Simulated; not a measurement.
# KNiF₃: how its magnetic order melts

KNiF₃, cubic, space group Pm3̄m (No. 221); a = 4.000 Å. Exchange couplings were calculated with the LDA+U functional (a plane-wave cutoff of 420 eV and 4 × 8 × 8 k-points for the magnetic cell of 10 atoms), with U = 4.8 eV on Ni d, in the antiferromagnetic state. A classical Heisenberg model with these couplings (pairs out to 8.0 Å, 768 spins in a periodic cell) was then sampled by Monte Carlo. The order parameter is 1 when all spins follow the pattern of the state that the couplings come from.

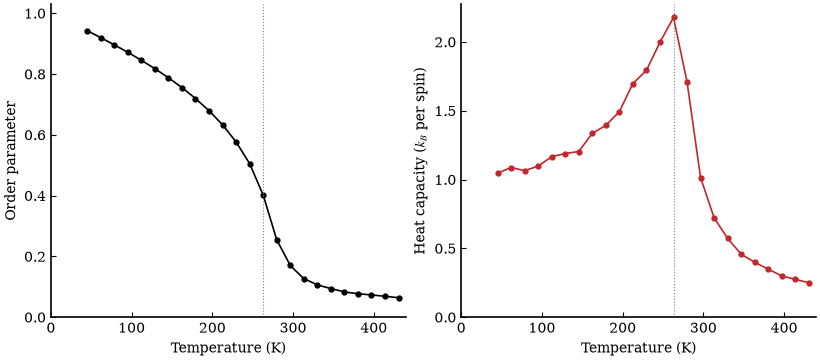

## Exercises

1. At what temperature does the order melt in this model?
2. Mean-field theory with the same couplings gives 374 K. How far is that from the simulation, and why?

## Answers

1. The heat capacity is highest at 263 K, and the order parameter falls through one half at 247 K.
2. It lies 42 % above the peak. Mean-field theory leaves out fluctuations; the small cell also moves the peak down by a few per cent.

The heat capacity tends to about 1 k_B per spin at low temperature, as it must for classical spins; real, quantum spins freeze out and it goes to zero. The measured Néel temperature is about 245 K (arXiv:2110.13026); the peak computed here lies 7 % above it.

The run (SCF, exchange couplings and bands, from a saved state, LDA+U, spin-polarised, KNiF3, 10 atoms, k-mesh 4×8×8, cutoff 420 eV) took 3 min on 4 threads of Arm Neoverse V2, shared host. The earlier runs whose files it reads are not counted.
